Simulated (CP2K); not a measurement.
# Energy of MnSe along an even scaling of the cell

System: MnSe (2 atoms in the cell).
Method: Kohn-Sham DFT of a periodic cell, PBEsol, GTH-PBE with UZH-TZVP basis (short-range sets on d metals), spin-polarised (CP2K 2026.2).

The 6 runs differ only in the geometry, by an even scaling of the cell at fixed fractional positions. The structure derives from an entry of the Crystallography Open Database.

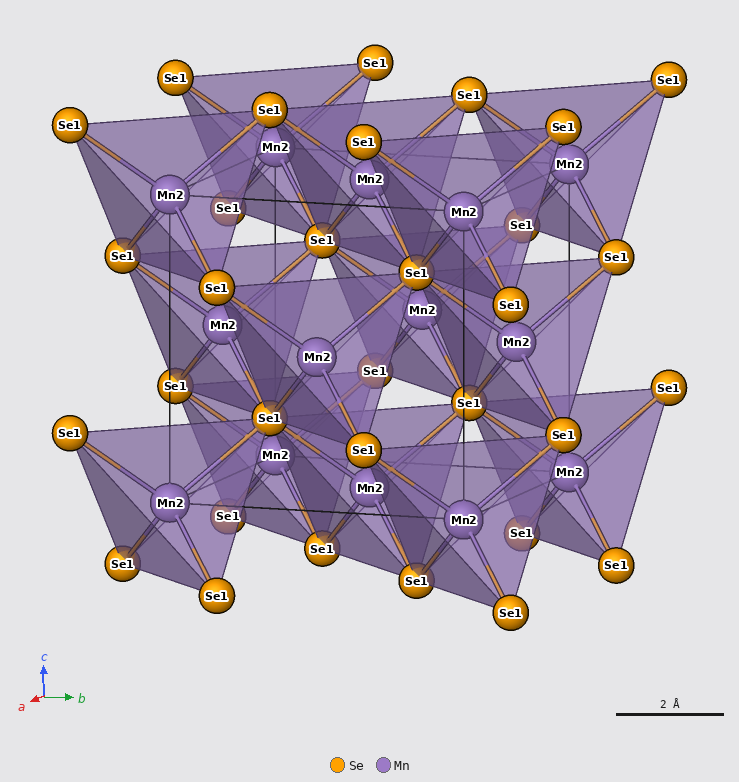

Figure 1. The structure of run 4 (polyhedral view of the cell 4 times as large as that of the calculation, set on its symmetry axes, seen slightly off an axis; polyhedra are completed across the faces of the cell; atoms are numbered from 1 in the order of the input).

**Input of run 4**
```
&GLOBAL
  PROJECT mnse_eos
  RUN_TYPE ENERGY_FORCE
  PRINT_LEVEL LOW
&END GLOBAL
&FORCE_EVAL
  METHOD QS
  STRESS_TENSOR ANALYTICAL
  &DFT
    BASIS_SET_FILE_NAME BASIS_MOLOPT_UZH
    BASIS_SET_FILE_NAME BASIS_MOLOPT_UCL
    POTENTIAL_FILE_NAME POTENTIAL_UZH
    UKS T
    MULTIPLICITY 6
    WFN_RESTART_FILE_NAME previous-RESTART.kp
    &MGRID
      CUTOFF 500
      REL_CUTOFF 60
      NGRIDS 4
    &END MGRID
    &QS
      METHOD GPW
      EPS_DEFAULT 1.0E-10
    &END QS
    &KPOINTS
      SCHEME MONKHORST-PACK 8 8 8
      GAMMA_CENTERED T
      SYMMETRY T
      SYMMETRY_BACKEND SPGLIB
    &END KPOINTS
    &SCF
      SCF_GUESS RESTART
      EPS_SCF 1.0E-6
      MAX_SCF 150
      ADDED_MOS 13 18
      CHOLESKY OFF
      EPS_EIGVAL 1.0E-7
      &DIAGONALIZATION ON
        ALGORITHM STANDARD
      &END DIAGONALIZATION
      &MIXING ON
        METHOD PULAY_MIXING
        ALPHA 0.4
        BETA 1.5
        NBUFFER 6
      &END MIXING
      &SMEAR ON
        METHOD FERMI_DIRAC
        ELECTRONIC_TEMPERATURE [K] 580.226
      &END SMEAR
    &END SCF
    &XC
      &XC_FUNCTIONAL
        &PBE
          PARAMETRIZATION PBESOL
        &END PBE
      &END XC_FUNCTIONAL
    &END XC
    &PRINT
      &KPOINTS ON
      &END KPOINTS
      &MULLIKEN ON
      &END MULLIKEN
      &MO ON
        ENERGIES T
        OCCUPATION_NUMBERS T
        &EACH
          QS_SCF 0
        &END EACH
        ADD_LAST NUMERIC
      &END MO
    &END PRINT
  &END DFT
  &SUBSYS
    &CELL
      A 4.1426163102 0.0000000000 0.0000000000
      B 2.0713081552 3.5876109627 0.0000000000
      C 2.0713081552 1.1958703209 3.3824320534
      PERIODIC XYZ
    &END CELL
    &COORD
      Se  6.2139244655 3.5876109627 2.5368240400
      Mn  0.0000000000 0.0000000000 0.0000000000
    &END COORD
    &KIND Se
      BASIS_SET TZVP-MOLOPT-PBE-GTH-q6
      POTENTIAL GTH-PBE-q6
    &END KIND
    &KIND Mn
      BASIS_SET TZVP-MOLOPT-SR-GTH-q15
      POTENTIAL GTH-PBE-q15
      POTENTIAL_FILE_NAME GTH_POTENTIALS
      MAGNETIZATION 4.0
    &END KIND
    &PRINT
      &ATOMIC_COORDINATES ON
      &END ATOMIC_COORDINATES
      &CELL ON
      &END CELL
    &END PRINT
  &END SUBSYS
  &PRINT
    &FORCES ON
    &END FORCES
    &STRESS_TENSOR ON
    &END STRESS_TENSOR
  &END PRINT
&END FORCE_EVAL
```

Command:
```bash
OMP_NUM_THREADS=1 cp2k.psmp -i mnse_eos.inp -o mnse_eos.out
```

Lattice vectors (Å) and fractional positions of run 4:
```
   4.142616    0.000000    0.000000
   2.071308    3.587611    0.000000
   2.071308    1.195870    3.382432
Se  0.750000  0.750000  0.750000
Mn  0.000000  0.000000  0.000000
```

Run 2 differs from it as follows:
```diff
-      A 4.1426163102 0.0000000000 0.0000000000
-      B 2.0713081552 3.5876109627 0.0000000000
-      C 2.0713081552 1.1958703209 3.3824320534
+      A 4.0597416556 0.0000000000 0.0000000000
+      B 2.0298708278 3.5158394065 0.0000000000
+      C 2.0298708278 1.1719464688 3.3147651812
-      Se  6.2139244655 3.5876109627 2.5368240400
+      Se  6.0896124834 3.5158394065 2.4860738859
```

**Results, with one run withheld**

| run | volume per atom (Å³) | free energy per atom, from the lowest run given (meV) | pressure (GPa) |
| --- | --- | --- | --- |
| 1 | 23.164 | 27.19 | 4.51 |
| 2 | 23.656 | ? | ? |
| 3 | 24.149 | 6.78 | 2.10 |
| 4 | 25.135 | 0.00 | 0.19 |
| 5 | 25.628 | 0.80 | −0.72 |
| 6 | 26.121 | 4.42 | −1.63 |

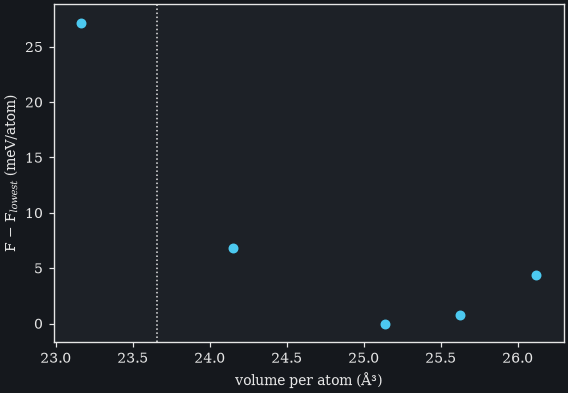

Figure 2. Free energy per atom of the runs given; the dotted line marks run 2.

Fit the runs given and predict run 2.

A cubic polynomial in V^(−2/3) (the Birch–Murnaghan form), fitted to the 5 runs given, misses them by at most 0.07 meV per atom. With x = V^(−2/3) − 0.11759 Å⁻², it reads F = 0.89614 + 1548.6 x + 6.0129e+05 x² − 1.1507e+06 x³ (meV per atom). At run 2 it gives 15.16 meV per atom, and the run itself gives 15.11. The slope of the fit gives a pressure −dF/dV of 3.30 GPa there, and the run prints 3.32 GPa. The fit has its minimum at 25.211 Å³ per atom, where V d²F/dV² gives 46.3 GPa: the bulk modulus at this level, since symmetry fixes the shape and the positions.

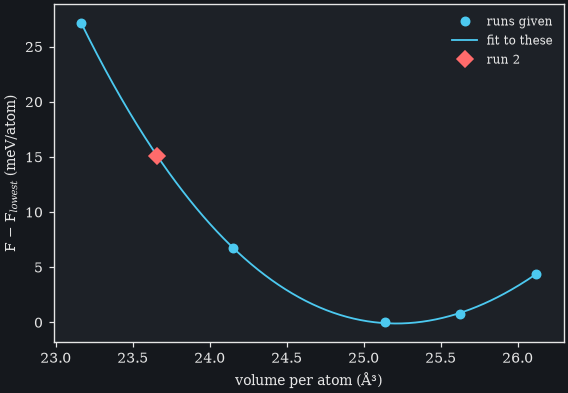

Figure 3. The fit and the withheld run.

**Some lines of the output (run 2)**
```
[...]
  Step     Update method      Time    Convergence         Total energy    Change
  Fermi energy:                                                 0.20760283967753
  Total energy:                                              -113.40129104378624
  Total energy (extrapolated to T->0):                       -113.40115482875814
 MO| E(Fermi):            0.207603 a.u.          5.649161 eV
 MO| Band gap:            0.144110 a.u.          3.921427 eV
 MO| Band gap:            0.136026 a.u.          3.701461 eV
 MO| Band gap:            0.124894 a.u.          3.398548 eV
 MO| Band gap:            0.161483 a.u.          4.394187 eV
 MO| Band gap:            0.117217 a.u.          3.189637 eV
 MO| Band gap:            0.174991 a.u.          4.761750 eV
 MO| Band gap:            0.115645 a.u.          3.146859 eV
 MO| Band gap:            0.116155 a.u.          3.160746 eV
 MO| Band gap:            0.124865 a.u.          3.397738 eV
```

Cost: 6 timed runs behind this (PBEsol single point; inputs of 2 atoms) took 35 to 40 s of wall time each (median 38 s), on one thread of Intel Xeon 6975P-C (Granite Rapids). The hosts were shared, so the times are rough.
